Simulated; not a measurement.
# V_N-Be_Ga (+1) in a 54-atom cell of GaN (F-43m), part 2 of 2

One charge state (+1) of a complex in GaN (F-43m), run in a cell of 54 host atoms with 1 site emptied and Be put on another atom's site.

Plane-wave PAW DFT, r2SCAN; relaxation and single points of a defect supercell at fixed charge in a uniform background.

So far: Starting point; Relaxation, r2SCAN.

**2. Relaxation, r2SCAN (continued)**

Level of this step: plane-wave PAW DFT, r2SCAN; relaxation of all atoms of a defect supercell at fixed charge in a uniform background; PAW set soft_1.

The steps of the relaxation:

```
step  energy less that of the first step (eV)  largest force component (eV/Å)
   1                                   0.0000                          2.0677
   2                                  -1.9391                          1.6430
   3                                  -3.0620                          0.4858
   4                                  -3.1322                          0.0802
   5                                  -3.1354                          0.0234
   6                                  -3.1356                          0.0085
```

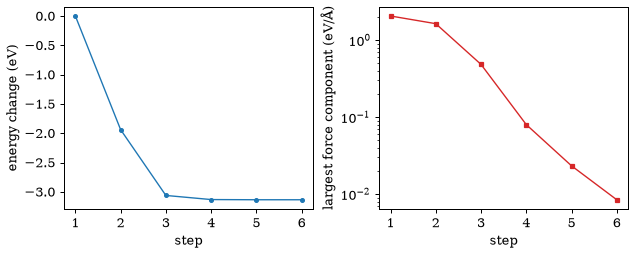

Energy and largest force along the relaxation.

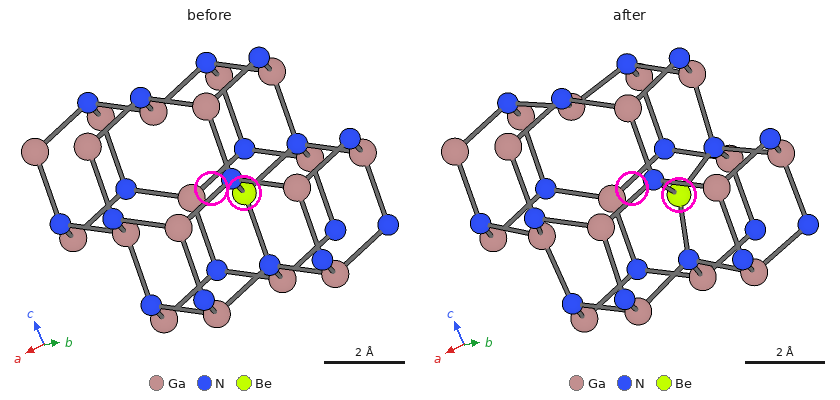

Before and after: the atoms that start within 5 Å of the centre. Be32, which moves most, is ringed if it is among them. A ring with no atom in it marks the empty centre.

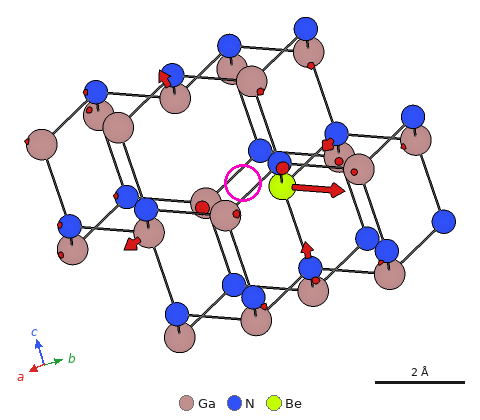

Displacements in the relaxation from the typed sites near the centre, exaggerated, the mean shift taken out; the longest in the cell stands for 0.43 Å. A ring marks the centre wherever it is empty.

The atoms that moved most (Å, from the sites as typed, ahead of the random displacement, the mean shift of all atoms taken out):

```
atom      dx      dy      dz  length
Be32   0.248  -0.248   0.248   0.430
Ga44  -0.100   0.101   0.063   0.155
Ga28   0.061   0.098  -0.098   0.152
Ga27  -0.098  -0.060  -0.099   0.151
 N33  -0.068  -0.093  -0.068   0.134
 N31   0.093   0.068  -0.068   0.134
 N16  -0.068   0.068   0.092   0.133
Ga50   0.009  -0.050  -0.022   0.056
```

The largest force component ends at 0.0085 eV/Å, within the tolerance of 0.02 eV/Å. The energy fell by 3.14 eV, counted from the randomly displaced start.

The atoms nearest to the centre after the run:

```
atom  distance (Å)
Be32         1.404
 N31         2.334
 N33         2.336
 N16         2.341
Ga44         2.600
Ga27         2.600
Ga28         2.604
Ga48         3.279
Ga50         3.281
Ga30         3.282
Ga34         3.286
Ga15         3.287
Ga17         3.289
 N43         3.302
 N26         3.305
 N45         3.305
```

**3. Levels and charges at this geometry**

This run also reports how far each state near the gap is spread, and the spin density at the nuclei.

qp1_M1.point/input.yaml reads:

```yaml
crystal:
  checkpoint: "../qp1_M1.relax.run"
  host: checkpoint
total_charge: 1
basis:
  ecutwfc: 500
  xc_grid: 2
hamiltonian:
  xc: r2scan
  pseudopotentials: { kind: paw, paw: { folder: soft_1 } }
kpoints:
  mp_grid: { grid: [2, 2, 2], shift: [0.5, 0.5, 0.5] }
magnetization:
  spin_polarized: true
  initial_magnetization: 1
  spin_locking: { lock_magnetization: hard }
scf:
  occupations: { method: fixed }
  max_iter: 80
output:
  forces: true
  eigenvalues: true
  charged_corrections:
    epsilon: 6.0
    static_epsilon: 10.56
    defect_position: [0.375, 0.541667, 0.375]
  eigenstates: { localisation: true }
  populations: true
  efg: {}
checkpoint:
  read: "../qp1_M1.relax.run"
  write: "../qp1_M1.point.run"
  compress: false
  write_wavefunctions: false
  write_every: 100000
```

On the command line:

```bash
$ dft run input.yaml --threads 8 --pin off --max-ram 15073MiB --backend cpu --events-out ev --progress --plain --runs-dir out
```

Numbers of over 12 decimals in the logs are rounded to 6 here.

Log:

```text
[...]
crystal.checkpoint: the structure is that of <dir>, a `relax` run, at its step 6: its result, under r2scan at a charge of 1 e; 53 atoms read, 0 with a starting moment; crystal.structure_sha256 for this input is
[...]
Crystal: 53 atoms, lattice volume = 614.353 Å³
Basis set: ecut = 500 eV, 15593 PW (Γ), exchange–correlation on 144×144×144 points (8 copies of the dense FFT grid, shifted against one another)
Bands: 288, of which v1, the nominal top of the filled ones, is band 235 counted from 1 (234 counted from 0)
Symmetry: 1 space group operations
[...]
k-points: 4 of 8 (time reversal used)
[...]
Stability of the state it starts from, as read at its close in the collinear treatment: not read, because the mixer in use, unlike msr1, does not test its closes by its own steps (another_mixer); its run was given moments
Starting moments: Σ|m| = 1 μB on 53 of 53 sites; this step starts from the density that it was given
[...]
SCF iter   1: F=—  HF=-108687.934377 eV  |F-HF|=—  |Δ(HF+E_count)|=         —  Δρ=5.25e-7 (↑5.13e-7 ↓5.25e-7)  dr2=6.77e-9  dr2_τ=2.13e-11  dr2_m=4.84e-12  M=1.000 μB ∫|m|=1.077 μB  β_m=1.20  ethr=6.08e-12  ⟨swp⟩=3.5  Hψ=5694  notcnv=0
[...]
SCF iter   2: F=-108687.934377 eV  HF=-108687.934377 eV  |F-HF|=7.14e-9  |Δ(HF+E_count)|=   7.79e-9  Δρ=4.22e-7 (↑4.20e-7 ↓4.22e-7)  dr2=4.35e-9  dr2_τ=1.25e-11  dr2_m=8.39e-13  M=1.000 μB ∫|m|=1.077 μB  ethr=1.44e-12  ⟨swp⟩=2.0  Hψ=4212  notcnv=0
SCF 1 converged in 2 iterations: F = -108687.934377 eV  dr2 = 4.35e-9
[...]
this state was not tested for a lower state beside it, because the mixer in use, unlike msr1, does not test its closes by its own steps (another_mixer; see scf.mixing.algorithm and scf.lower_state_search)
SCF converged after 2 iterations
Magnetization: 1.0000 μB (235.0000 up, 234.0000 down)
Absolute magnetization: 1.0846 μB (∫|ρ↑−ρ↓|, with the PAW one-centre terms)
[...]
Per-site moments (μB) at R_I (Å): [(-1.5925581459568226e-5, 0.801041), (0.0012801, 0.800217), (0.00217386, 0.804314), [... 50 left out ...]
Free energy (F): -108687.934377 eV
[...]
Internal energy: -108687.934377 eV  (E = F + TS)
E sigma→0 (E₀):  -108687.934377 eV
Fermi energy:    9.491070 (↑ 9.491070, ↓ 8.943861) eV
[...]
--- Forces (eV/Å), atoms counted from 1 ---
  atom   1  Ga     0.00096206     0.00462784    -0.00169230
  atom   2  N      0.00168685    -0.00203544     0.00220601
  [... 13 atoms left out ...]
  atom  16  N      0.00021651     0.00270568    -0.00102563
  [... 10 atoms left out ...]
  atom  27  Ga     0.00118416    -0.00095877     0.00533949
  atom  28  Ga     0.00289687     0.00075010    -0.00572181
  [... 1 atom left out ...]
  atom  30  Ga     0.00216642     0.00211287     0.00276085
  atom  31  N     -0.00438303     0.00068506     0.00260790
  atom  32  Be     0.00467467    -0.00844707     0.00221261
  atom  33  N     -0.00045320     0.00276326     0.00013096
  [... 10 atoms left out ...]
  atom  44  Ga    -0.00072614    -0.00795125    -0.00399715
  [... 3 atoms left out ...]
  atom  48  Ga    -0.00511554    -0.00394075    -0.00118132
  [... 1 atom left out ...]
  atom  50  Ga    -0.00076932     0.00269436     0.00302029
  [... 3 atoms left out ...]
  max |Σ_I F_I| component: 2.12e-3 eV/Å
--- PAW observables at the nuclei: V_zz in 10²¹ V/m², potentials from the cell's mean, atoms counted from 1 ---
  [... 30 lines on atoms farther from the defect left out ...]
  atom  16  N  V_zz =    -1.446465   η = 0.9020   by run symmetry: allowed
            electrostatic potential = -517.631872 V   contact ρ = 1412.264569 e/Å³   contact ρ_s (e/Å³): all electrons +0.039839, valence +0.057883
  [... 20 lines on atoms farther from the defect left out ...]
  atom  27  Ga V_zz =   +18.686153   η = 0.0276   by run symmetry: allowed
[...]
atom  28  Ga V_zz =   +18.782898   η = 0.0295   by run symmetry: allowed
[...]
atom  30  Ga V_zz =    +2.043114   η = 0.5020   by run symmetry: allowed
[...]
atom  31  N  V_zz =    -1.446436   η = 0.9012   by run symmetry: allowed
[...]
atom  32  Be V_zz =    +1.298338   η = 0.0037   by run symmetry: allowed
[...]
atom  33  N  V_zz =    -1.376761   η = 0.9687   by run symmetry: allowed
[...]
atom  44  Ga V_zz =   +18.913160   η = 0.0290   by run symmetry: allowed
[...]
atom  48  Ga V_zz =    +2.056952   η = 0.5477   by run symmetry: allowed
[...]
atom  50  Ga V_zz =    +2.098630   η = 0.5360   by run symmetry: allowed
[...]
--- Charged-cell corrections in eV (Makov–Payne, q = +1.000 e, ε = 6.000 of the electrons, 10.560 with the ions) ---
[...]
E_corr1          = +0.407697  (monopole, q²α_M/2εL)
  F Makov-Payne    = n/a  (the rows are of the electrons' constant alone; dft place-levels tells what screens the charge)
[...]
--- Band table (eV; the first three rows and the last of 8) ---
[...]
[... further k-points left out ...]
--- Löwdin populations: 53 sites ---
  site symbol       q [e]    m [muB]
     0     Ga     12.1519    -0.0002
     1      N      5.7983     0.0015
  [... 13 atoms left out ...]
    15      N      5.9991     0.0158
  [... 10 atoms left out ...]
    26     Ga     12.2547     0.2011
    27     Ga     12.2535     0.1975
  [... 1 atom left out ...]
    29     Ga     12.1593    -0.0015
    30      N      5.9993     0.0158
    31     Be      0.4355     0.0003
    32      N      5.9993     0.0153
  [... 10 atoms left out ...]
    43     Ga     12.2520     0.1952
  [... 3 atoms left out ...]
    47     Ga     12.1594    -0.0016
  [... 1 atom left out ...]
    49     Ga     12.1594    -0.0015
  [... 3 atoms left out ...]
  spilling = 0.002048 (of n_electrons = 469.000000)
```

The job ended after 64 s (8 threads of Arm Neoverse V2, shared host; peak memory 7.6 GiB; 7.1 min of CPU time).

From eigenstates.tsv, first k-point; energies on the run's zero. The participation number counts the atoms that a state is spread over, of 53; bands count from 0.

```
spin  band  energy (eV)  occupation  participation  largest share on  share
down   228        8.286        1.00           26.9               N49   0.07
down   229        8.337        1.00           29.4               N31   0.07
down   230        8.495        1.00           33.1               N33   0.06
down   231        8.499        1.00           32.0               N33   0.06
down   232        8.919        1.00           30.1               N47   0.05
down   233        8.944        1.00           27.4               N18   0.06
down   234       10.019        0.00           11.1              Ga28   0.16
down   235       12.118        0.00           47.8              Ga27   0.05
down   236       12.861        0.00           14.2              Ga27   0.21
down   237       13.166        0.00           10.4              Ga44   0.19
down   238       13.764        0.00           48.1              Ga44   0.04
  up   229        8.317        1.00           29.7               N31   0.07
  up   230        8.474        1.00           33.3               N33   0.05
  up   231        8.483        1.00           31.7               N33   0.06
  up   232        8.902        1.00           30.2               N49   0.05
  up   233        8.932        1.00           27.0               N18   0.06
  up   234        9.081        1.00           13.7              Ga28   0.14
  up   235       11.979        0.00           40.2              Ga27   0.08
  up   236       12.569        0.00           14.4              Ga27   0.21
  up   237       12.789        0.00            8.6              Ga44   0.22
  up   238       13.744        0.00           45.5              Ga27   0.05
  up   239       13.746        0.00           47.0              Ga44   0.04
```

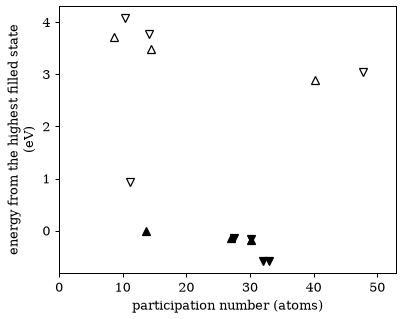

States next to the filling edge at the first k-point: energy against spread. Filled marks are occupied, open marks empty; triangles up and down are the spins.

Under r2SCAN at the first k-point of a 2×2×2 shifted mesh, the highest filled state is spin up, spread over 14 of 53 atoms, and the lowest empty one, 0.94 eV above it, is spin down, spread over 11 of 53 atoms.

Löwdin populations of the atoms near the centre, and their excess over far atoms of the same element, which can also hold differences between inequivalent host sites (the log counts sites from 0):

```
atom  distance from the centre (Å)  electrons  excess
Be32                          1.40      0.435       -
 N31                          2.33      5.999   0.205
 N33                          2.34      5.999   0.205
 N16                          2.34      5.999   0.205
Ga44                          2.60     12.252   0.101
Ga27                          2.60     12.255   0.103
Ga28                          2.60     12.254   0.102
Ga48                          3.28     12.159   0.008
```

The atoms' spheres hold 0.37 of the 1 μB, none over 0.04 μB.

Isotropic hyperfine couplings from the contact spin densities (Fermi contact term with core polarisation, no dipolar part), the largest:

```
atom  isotope  distance from the centre (Å)  contact spin density (e/Å³)  A (MHz)
Ga27     69Ga                          2.60                         1.11    177.4
Ga28     69Ga                          2.60                        0.970    154.7
Ga44     69Ga                          2.60                        0.933    148.8
Ga25     69Ga                          5.12                        0.252     40.2
 Ga9     69Ga                          5.12                        0.251     40.1
 Ga7     69Ga                          5.12                        0.194     31.0
Ga21     69Ga                          3.98                        0.172     27.5
Ga19     69Ga                          3.98                        0.138     21.9
 Ga3     69Ga                          3.98                        0.137     21.8
Ga23     69Ga                          4.64                      -0.0594     -9.5
```

From the caveats of place-levels on the r2SCAN run of this state at a 2×2×2 shifted mesh, each cut to its opening words:

- charge +1 (1 μB): its alignment with the host at atomic sites is doubtful: the mean over the far sites moves by -0.0516 eV from their farther parts to their nearer, more than [...]
- charge +1 (1 μB): the far atoms show a dipole or second moment of the defect's charge, for which the correction takes or leaves out 0.364 eV: further moments aren't read, and [...]
- charge +1 (1 μB): its displacements don't fall off away from the defect: farther atoms stand 0.015 Å off the host's places
- charge +1 (1 μB): flagged: stability check not made

**4. What came out**

```yaml
charge: +1
total_moment: 1.00 μB, locked in the input
energy_gained_in_the_first_finished_relaxation_of_this_state_as_set_up: 3.14 eV, from the randomly displaced start
largest_displacement_from_the_ideal_sites: 0.43 Å
atoms_nearest_to_the_centre: Be 1.40, N 2.33, N 2.34, N 2.34, Ga 2.60, Ga 2.60, Ga 2.60 Å
correction_by_place_levels_image_charge_and_alignment_r2scan: -0.18 eV
highest_filled_state_at_the_first_k_point: spin up, spread over 14 of 53 atoms
lowest_empty_state_at_the_first_k_point: 0.94 eV above it, spin down, spread over 11 of 53 atoms
largest_contact_hyperfine_coupling: 177 MHz (69Ga, Ga27)
```

In words: At charge +1 the cell relaxes by 3.14 eV from its start (a figure that depends in part on that start) in its first finished relaxation; after the last one (r2SCAN) atoms stand up to 0.43 Å from the ideal sites; at the first k-point the highest filled state is spread over 14 of 53 atoms and the lowest empty one lies 0.94 eV above it. place-levels (r2SCAN) holds charge +1 at 1 μB, and puts (+2/+1) at 0.27 eV and (+1/0) at 0.37 eV above the valence top, with a gap of 2.17 eV. The energy fell by 3.136 eV from the randomly displaced start; against the sites as typed, Be32 ends farthest off, by 0.43 Å, once the mean shift is taken out. Against a neutral run at the same places, place-levels reads the difference in charge as narrow (0.78 Å where it is widest against the cell, wide from 1.35 Å); the carrier so read can be that of either run. Keep in mind: r2SCAN makes the gap too small and tends to spread out bound carriers.

[Logs are printed without paths, hosts, clocks, repeated set-up lines and the standing remarks that a program may print on its own settings, such as how far it seeks lower states.]

[Hosts, paths, dates, database ids (printed as entryN), source tags and the programs' standing remarks are cut or masked in the printed files.]

[A defect's name tells the site on which it was built; relaxed atoms can leave that site.]

[For some hosts the program warned that the k-mesh of the response run may be too coarse for force constants and the static dielectric constant; such warnings are not shown here.]
